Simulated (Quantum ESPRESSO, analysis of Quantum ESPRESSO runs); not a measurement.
# Ni on the Ga site in GaAs: charge-transition level against experiment (Quantum ESPRESSO)

Subject: Ni on the Ga site in GaAs. Wanted: its charge-transition level, in one set-up (PBE, GBRV 1.5 PBE, cutoffs x 0.3, 32-site cell, PBE lattice, k: the single point 1/4 1/4 1/4 then 2x2x2 shifted, dielectric constants 10.9 and 12.9 (handbook)). The model is a cell of 32 host atoms with 1 Ga taken out and 1 Ni put in. The level is the Fermi energy at which two charge states have equal formation energy, after a correction for the images of the charge.

What was measured. (0/-1) level above the valence-band top: 0.22 eV (quoted in “First-principles investigation of the assumptions underlying model-Hamiltonian approaches to ferromagnetism of 3d impurities in III-V semiconductors”, 2004, Priya Mahadevan and Alex Zunger, quoting earlier work (2003)). (-1/-2) level above the valence-band top: 1.13 eV (quoted in “First-principles investigation of the assumptions underlying model-Hamiltonian approaches to ferromagnetism of 3d impurities in III-V semiconductors”, 2004, Priya Mahadevan and Alex Zunger, quoting earlier work (2003)).

Program: Quantum ESPRESSO 7.5. Level of theory: Quantum ESPRESSO plane-wave DFT, PBE, GBRV 1.5 PBE potentials; relaxation of all atoms of a defect supercell. Results are calculated unless marked as measured.

### Step 1. Starting point

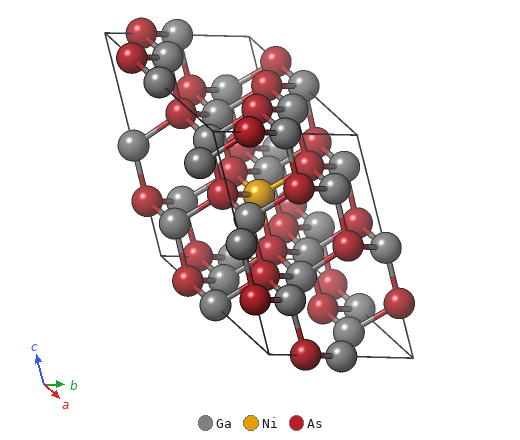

The cell as given, slightly off an axis (gallium grey, nickel orange, arsenic red). Some periodic images of atoms are drawn too.

The cell holds 32 atoms: 15 Ga, 1 Ni and 16 As. Cell: a = 7.921 Å, b = 7.921 Å, c = 7.921 Å, α = 109.5°, β = 109.5°, γ = 109.5°. It derives from GaAs (space group F-43m). Nearest the centre at fractional (0.250, 0.500, 0.250): Ni7 at 0.05 Å, As19 at 1.94 Å, As23 at 1.95 Å, As22 at 1.95 Å, As28 at 1.99 Å, Ga1 at 3.19 Å, Ga6 at 3.20 Å, Ga2 at 3.20 Å.

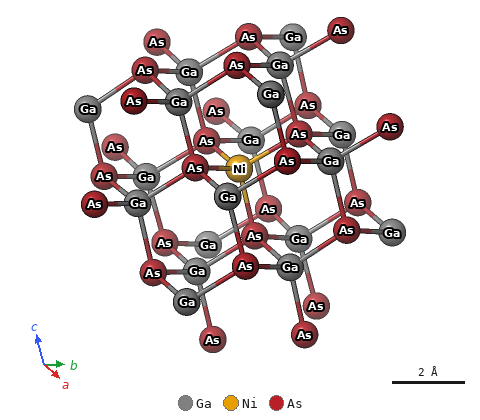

The atoms within 5 Å of the centre.

The host's primitive cell comes from a first run (Quantum ESPRESSO plane-wave DFT, PBE, GBRV 1.5 PBE potentials; relaxation of cell and atoms of a defect-free cell): vectors of 3.234, 3.234 and 3.234 Å. That is 11.96 Å³ an atom, 47.1 % under the diffraction cell's volume. The supercell is built on it.

### Step 2. Relaxation, charge 0

Every later number rests on the structure around the defect, so the atoms are relaxed at the host's lattice first.

Contents of pw.in:

```
&CONTROL
  calculation = 'relax'
  prefix = 'pwscf'
  outdir = './tmp'
  pseudo_dir = './pseudo'
  tprnfor = .true.
  disk_io = 'low'
  nstep = 70
  forc_conv_thr = 0.00078
  etot_conv_thr = 0.0001
/
&SYSTEM
  ibrav = 0
  nat = 32
  ntyp = 3
  ecutwfc = 14
  ecutrho = 108
  nbnd = 197
  occupations = 'smearing'
  smearing = 'fd'
  degauss = 0.00073499
  nspin = 2
  starting_magnetization(1) = 0.0263
  starting_magnetization(2) = 0.0278
  starting_magnetization(3) = 0.1
  tot_magnetization = 3
  nosym = .true.
/
&ELECTRONS
  conv_thr = 3d-08
  electron_maxstep = 100
  mixing_beta = 0.3
/
&IONS
  ion_dynamics = 'bfgs'
/
ATOMIC_SPECIES
Ga    69.7230 ga_pbe_v1.4.uspp.F.UPF
Ni    58.6934 ni_pbe_v1.4.uspp.F.UPF
As    74.9216 as_pbe_v1.uspp.F.UPF
CELL_PARAMETERS angstrom
  -4.5732571362    4.5732571362   -4.5732571362
   4.5732571362    4.5732571362    4.5732571362
   4.5732571362   -4.5732571362   -4.5732571362
ATOMIC_POSITIONS crystal
Ga     0.0023575946    0.0061747944    0.0065794025
Ga    -0.0018468914    0.2512406142    0.7555778393
Ga     0.0026040499    0.4954364505    0.5015243349
Ga    -0.0013132701    0.7559017923    0.2508506227
Ga     0.2474183659    0.0045143526    0.7483106486
Ga     0.2450394461    0.2493060327    0.4935760702
Ni     0.2454288400    0.5029485763    0.2507088330
Ga     0.2479607014    0.7428512970   -0.0049811433
Ga     0.5045536523   -0.0029865803    0.4993411286
Ga     0.4960711177    0.2501053717    0.2537995052
Ga     0.5018646661    0.5049308593   -0.0025633536
Ga     0.4926349289    0.7457695479    0.7479827207
Ga     0.7541667369   -0.0004504311    0.2464886986
Ga     0.7491929572    0.2429620989   -0.0031495548
Ga     0.7554206374    0.4979894631    0.7518040418
Ga     0.7461178006    0.7513045226    0.5036610797
As    -0.0052674330    0.0010617423    0.7455636096
As    -0.0062111069    0.2489181000    0.5008071609
As     0.0033133177    0.4965600027    0.2468859642
As     0.0024595393    0.7558818886   -0.0012906432
As     0.2448545676   -0.0064272881    0.4931445544
As     0.2441308921    0.2512769438    0.2495248201
As     0.2437896404    0.4964959775    0.0005022794
As     0.2529297867    0.7454744415    0.7479768508
As     0.4974208295   -0.0068696904    0.2440697628
As     0.5047477654    0.2473954949   -0.0009548233
As     0.4931856469    0.4961959422    0.7435029178
As     0.5051111862    0.7484488539    0.4984596145
As     0.7471289098    0.0007114698   -0.0062200093
As     0.7476789882    0.2552179979    0.7512628197
As     0.7542345430    0.4973996424    0.5033920169
As     0.7487806007    0.7429325519    0.2485734677
K_POINTS crystal
1
0.25 0.25 0.25 1.0
```

Launch:

```console
$ OMP_NUM_THREADS=1 mpirun -n 8 pw.x -in pw.in > pw.out
```

Output:

```text
This program is part of the open-source Quantum ESPRESSO suite
     for quantum simulation of materials; please cite
         "P. Giannozzi et al., J. Phys.:Condens. Matter 21 395502 (2009);
         "P. Giannozzi et al., J. Phys.:Condens. Matter 29 465901 (2017);
         "P. Giannozzi et al., J. Chem. Phys. 152 154105 (2020);
          URL
     in publications or presentations arising from this work. More details at

     Subspace diagonalization in iterative solution of the eigenvalue problem:
     one sub-group per band group will be used
     scalapack distributed-memory algorithm (size of sub-group:  2*  2 procs)

     --------------------
     sticks:   dense  smooth     PW     G-vecs:    dense   smooth      PW
     Min         227     117     34                 6105     2271     361
     Max         228     118     35                 6106     2272     363
     Sum        1817     941    277                48845    18173    2899

     Using Slab Decomposition

     bravais-lattice index     =            0
     lattice parameter (alat)  =      14.9687  a.u.
     unit-cell volume          =    2581.8646 (a.u.)^3
     number of atoms/cell      =           32
     number of atomic types    =            3
     number of electrons       =       383.00 (up: 193.00, down: 190.00)
     number of Kohn-Sham states=          197
     kinetic-energy cutoff     =      14.0000  Ry
     charge density cutoff     =     108.0000  Ry
     scf convergence threshold =      3.0E-08
     mixing beta               =       0.3000
     number of iterations used =            8  plain     mixing
     energy convergence thresh.=      1.0E-04
     force convergence thresh. =      7.8E-04
     Exchange-correlation= SLA  PW   PBE  PBE
                           (   1   4   3   4   0   0   0)
     nstep                     =           70

     celldm(1)=  14.968736  celldm(2)=   0.000000  celldm(3)=   0.000000
     celldm(4)=   0.000000  celldm(5)=   0.000000  celldm(6)=   0.000000

     crystal axes: (cart. coord. in units of alat)
               a(1) = (  -0.577350   0.577350  -0.577350 )
               a(2) = (   0.577350   0.577350   0.577350 )
               a(3) = (   0.577350  -0.577350  -0.577350 )

     reciprocal axes: (cart. coord. in units 2 pi/alat)
               b(1) = (  0.000000  0.866025 -0.866025 )
               b(2) = (  0.866025  0.866025 -0.000000 )
               b(3) = (  0.866025  0.000000 -0.866025 )

     PseudoPot. # 1 for Ga read from file:
     ga_pbe_v1.4.uspp.F.UPF
     Pseudo is Ultrasoft + core correction, Zval = 19.0
     Generated by new atomic code, or converted to UPF format
     Using radial grid of  871 points,  6 beta functions with:
                l(1) =   0
                l(2) =   0
                l(3) =   1
                l(4) =   1
                l(5) =   2
                l(6) =   2
     Q(r) pseudized with  8 coefficients,  rinner =    1.250   1.250   1.250
                                                       1.250   1.250

     PseudoPot. # 2 for Ni read from file:
     ni_pbe_v1.4.uspp.F.UPF
     Pseudo is Ultrasoft + core correction, Zval = 18.0
     Generated by new atomic code, or converted to UPF format
     Using radial grid of  865 points,  6 beta functions with:
                l(1) =   0
                l(2) =   0
                l(3) =   1
                l(4) =   1
                l(5) =   2
                l(6) =   2
     Q(r) pseudized with 10 coefficients,  rinner =    0.980   0.980   0.980
                                                       0.980   0.980

     PseudoPot. # 3 for As read from file:
     as_pbe_v1.uspp.F.UPF
     Pseudo is Ultrasoft + core correction, Zval =  5.0
     Generated by new atomic code, or converted to UPF format
     Using radial grid of  875 points,  6 beta functions with:
                l(1) =   0
                l(2) =   0
                l(3) =   1
                l(4) =   1
                l(5) =   2
                l(6) =   2
     Q(r) pseudized with  8 coefficients,  rinner =    1.300   1.300   1.300
                                                       1.300   1.300

     atomic species   valence    mass     pseudopotential
     Ga               19.00    69.72300     Ga( 1.00)
     Ni               18.00    58.69340     Ni( 1.00)
     As                5.00    74.92160     As( 1.00)

     Starting magnetic structure
     atomic species   magnetization
     Ga              0.026
     Ni              0.028
     As              0.100

     No symmetry found

   Cartesian axes

     site n.     atom                  positions (alat units)
         1        Ga     tau(   1) = (   0.0060025   0.0011276  -0.0015948  )
         2        Ga     tau(   2) = (   0.5823532  -0.2922455  -0.2901129  )
         3        Ga     tau(   3) = (   0.5740921  -0.0020114  -0.0050183  )
         4        Ga     tau(   4) = (   0.5820070   0.2908332   0.2923496  )
         5        Ga     tau(   5) = (   0.2917967  -0.2865839  -0.5722781  )
         6        Ga     tau(   6) = (   0.2874296   0.0004442  -0.2825030  )
         7        Ni     tau(   7) = (   0.2934259   0.2873291   0.0039323  )
         8        Ga     tau(   8) = (   0.2828494   0.5749214   0.2886011  )
         9        Ga     tau(   9) = (  -0.0047338   0.0012851  -0.5813232  )
        10        Ga     tau(  10) = (   0.0045228   0.2842740  -0.2885396  )
        11        Ga     tau(  11) = (   0.0002903   0.5827536   0.0032502  )
        12        Ga     tau(  12) = (   0.5779954   0.2831451  -0.2857007  )
        13        Ga     tau(  13) = (  -0.2933681   0.2928480  -0.5779887  )
        14        Ga     tau(  14) = (  -0.2940909   0.5746394  -0.2904541  )
        15        Ga     tau(  15) = (   0.2854263   0.2896024  -0.5826822  )
        16        Ga     tau(  16) = (   0.2937834   0.5737483  -0.2877943  )
        17        As     tau(  17) = (   0.4341055  -0.4328795  -0.4267972  )
        18        As     tau(  18) = (   0.4364401  -0.1490142  -0.1418422  )
        19        As     tau(  19) = (   0.4273158   0.1460623   0.1422364  )
        20        As     tau(  20) = (   0.4342434   0.4385738   0.4357337  )
        21        As     tau(  21) = (   0.1396395  -0.1470611  -0.4297948  )
        22        As     tau(  22) = (   0.1481890   0.1419606  -0.1399374  )
        23        As     tau(  23) = (   0.1461901   0.4271141   0.1456101  )
        24        As     tau(  24) = (   0.7162154   0.1445843  -0.1474738  )
        25        As     tau(  25) = (  -0.1502385   0.1423061  -0.4320660  )
[...]
Ga               0.4184452223        0.7122753153        0.7526715721
Ga               0.8341766155        0.0760660426        0.2876824558
Ga               0.7121106503        0.1723518469        0.0047266532
Ga               0.8312714791        0.5810141843        0.7875246524
Ga               0.6990826385        0.6663215145        0.4973586234
[...]
NEW-OLD atomic charge density approx. for the potential

     Check: negative core charge=   -0.000059
     Generating pointlists ...

     Self-consistent Calculation

     iteration #  1     ecut=    14.00 Ry     beta= 0.30
     Davidson diagonalization with overlap
     ethr =  1.00E-06,  avg # of iterations =  3.0

     Threshold (ethr) on eigenvalues was too large:
     Diagonalizing with lowered threshold

     Davidson diagonalization with overlap
     ethr =  2.70E-08,  avg # of iterations =  4.0

     total energy              =   -7098.15613451 Ry
     estimated scf accuracy    <       0.00010740 Ry

     total magnetization       =     3.00 Bohr mag/cell
     absolute magnetization    =     3.03 Bohr mag/cell

     iteration #  2     ecut=    14.00 Ry     beta= 0.30
     Davidson diagonalization with overlap
     ethr =  2.80E-08,  avg # of iterations =  2.0

     total energy              =   -7098.15610286 Ry
     estimated scf accuracy    <       0.00004735 Ry

     total magnetization       =     3.00 Bohr mag/cell
     absolute magnetization    =     3.03 Bohr mag/cell

     iteration #  3     ecut=    14.00 Ry     beta= 0.30
     Davidson diagonalization with overlap
     ethr =  1.24E-08,  avg # of iterations =  2.0

     total energy              =   -7098.15610280 Ry
     estimated scf accuracy    <       0.00000618 Ry

     total magnetization       =     3.00 Bohr mag/cell
     absolute magnetization    =     3.03 Bohr mag/cell

     iteration #  4     ecut=    14.00 Ry     beta= 0.30
     Davidson diagonalization with overlap
     ethr =  1.61E-09,  avg # of iterations =  2.5

     total energy              =   -7098.15610350 Ry
     estimated scf accuracy    <       0.00000095 Ry

     total magnetization       =     3.00 Bohr mag/cell
     absolute magnetization    =     3.03 Bohr mag/cell

     iteration #  5     ecut=    14.00 Ry     beta= 0.30
     Davidson diagonalization with overlap
     ethr =  2.47E-10,  avg # of iterations =  2.0

     total energy              =   -7098.15610358 Ry
     estimated scf accuracy    <       0.00000021 Ry

     total magnetization       =     3.00 Bohr mag/cell
     absolute magnetization    =     3.03 Bohr mag/cell

     iteration #  6     ecut=    14.00 Ry     beta= 0.30
     Davidson diagonalization with overlap
     ethr =  5.42E-11,  avg # of iterations =  2.0

     total energy              =   -7098.15610361 Ry
     estimated scf accuracy    <       0.00000002 Ry

     total magnetization       =     3.00 Bohr mag/cell
     absolute magnetization    =     3.03 Bohr mag/cell

     iteration #  7     ecut=    14.00 Ry     beta= 0.30
     Davidson diagonalization with overlap
     ethr =  4.60E-12,  avg # of iterations =  3.5

     total energy              =   -7098.15610361 Ry
     estimated scf accuracy    <          4.0E-09 Ry

     total magnetization       =     3.00 Bohr mag/cell
     absolute magnetization    =     3.03 Bohr mag/cell

     iteration #  8     ecut=    14.00 Ry     beta= 0.30
     Davidson diagonalization with overlap
     ethr =  1.04E-12,  avg # of iterations =  3.0

     total energy              =   -7098.15610362 Ry
     estimated scf accuracy    <          8.2E-10 Ry

     total magnetization       =     3.00 Bohr mag/cell
     absolute magnetization    =     3.03 Bohr mag/cell

     iteration #  9     ecut=    14.00 Ry     beta= 0.30
     Davidson diagonalization with overlap
     ethr =  2.14E-13,  avg # of iterations =  4.0

     Magnetic moment per site  (integrated on atomic sphere of radius R)
[...]
atom  25 (R=0.089)  charge=  0.9729  magn=  0.0084
     atom  26 (R=0.089)  charge=  0.9765  magn=  0.0111
     atom  27 (R=0.089)  charge=  0.9776  magn=  0.0085
     atom  28 (R=0.089)  charge=  0.9787  magn=  0.0081
     atom  29 (R=0.089)  charge=  0.9777  magn=  0.0092
     atom  30 (R=0.089)  charge=  0.9759  magn=  0.0082
     atom  31 (R=0.089)  charge=  0.9769  magn=  0.0128
     atom  32 (R=0.089)  charge=  0.9724  magn=  0.0173

     End of self-consistent calculation

 ------ SPIN UP ------------

          k = 0.4330 0.4330-0.4330 (  2316 PWs)   bands (ev):

[...]
17.4084  17.9788  18.0777  18.2255  18.4980

 ------ SPIN DOWN ----------

          k = 0.4330 0.4330-0.4330 (  2316 PWs)   bands (ev):

[...]
3.9186   3.9677   4.0122   4.0420   4.7207   4.8512   4.8844   4.9277
     5.8575   5.9410   6.0230   6.1046   7.6095   7.7374   7.7797   7.8508
     8.7655   8.8919   8.9706   9.0977   9.6757   9.7768   9.8788  10.1025
    11.2839  11.8066  11.9917  12.0653  12.1136  12.1830  12.2631  12.3977
    12.5243  12.6167  12.6355  12.8140  13.0772  13.3809  13.5323  13.7668
    13.8314  13.9608  14.1267  14.2371  14.4014  14.8988  15.0068  15.0807
    15.1454  15.7429  15.7737  15.8209  15.8732  15.9070  15.9628  16.0433
    16.1053  16.1387  16.2066  16.3447  17.1014  17.2526  17.4413  17.4933
    17.6065  18.0803  18.1773  18.3269  18.6062

     the spin up/dw Fermi energies are    17.7008   17.3469 ev

!    total energy              =   -7098.15610362 Ry
     estimated scf accuracy    <          1.3E-10 Ry
     smearing contrib. (-TS)   =      -0.00000123 Ry
     internal energy E=F+TS    =   -7098.15610239 Ry

     The total energy is F=E-TS. E is the sum of the following terms:
     one-electron contribution =   -4818.23991303 Ry
     hartree contribution      =    2574.16741385 Ry
     xc contribution           =   -1241.88267574 Ry
     ewald contribution        =   -3612.20092747 Ry

     total magnetization       =     3.00 Bohr mag/cell
     absolute magnetization    =     3.03 Bohr mag/cell

     convergence has been achieved in   9 iterations

     Forces acting on atoms (cartesian axes, Ry/au):

[...]
atom   25 type  3   force =    -0.00029483    0.00024038    0.00021859
     atom   26 type  3   force =     0.00001429   -0.00008271    0.00022907
     atom   27 type  3   force =     0.00008779   -0.00015729    0.00015213
     atom   28 type  3   force =    -0.00073119   -0.00039360    0.00053643
     atom   29 type  3   force =    -0.00001805    0.00023316    0.00009687
     atom   30 type  3   force =     0.00029286   -0.00037148   -0.00006020
     atom   31 type  3   force =     0.00010516    0.00024814   -0.00014919
     atom   32 type  3   force =    -0.00040058    0.00056207   -0.00017651

     Total force =     0.003142     Total SCF correction =     0.000052
     Energy error            =      1.2E-05 Ry
     Gradient error          =      7.3E-04 Ry/Bohr

     bfgs converged in  64 scf cycles and  62 bfgs steps
     (criteria: energy <  1.0E-04 Ry, force <  7.8E-04 Ry/Bohr)

     End of BFGS Geometry Optimization

     Final energy             =   -7098.1561036191 Ry

     File ./tmp/pwscf.bfgs deleted, as requested
Begin final coordinates

ATOMIC_POSITIONS (crystal)
[...]
As               0.4532915868       -0.0574963723        0.0438076114
As               0.6609797126        0.4147098502        0.2096510215
As               0.4520210074        0.4547184176        0.5324078894
As               0.6555509459        0.9164914357        0.7107370716
As               0.7929722249       -0.1667559494       -0.0057730709
As               0.5917607798        0.3027087080        0.7544765897
As               0.7918735037        0.3279218627        0.4906670573
As               0.5805547128        0.7915319539        0.2634699774
End final coordinates

=------------------------------------------------------------------------------=
   JOB DONE.
=------------------------------------------------------------------------------=
```

Wall time 13 min (8 MPI ranks of Arm Neoverse V2, shared host); peak memory 0.66 GiB.

The run converged, but on settings that a careful run would not use, so its numbers are not the defect's.

(Continued in part 2 of 3.)

[Logs are printed without paths, hosts, clocks, repeated set-up lines and the standing remarks that a program may print on its own settings, such as how far it seeks lower states.]

[Hosts, paths, dates, database ids (printed as entryN), source tags and the programs' standing remarks are cut or masked in the printed files.]

[For some hosts the program warned that the k-mesh of the response run may be too coarse for force constants and the static dielectric constant; such warnings are not shown here.]
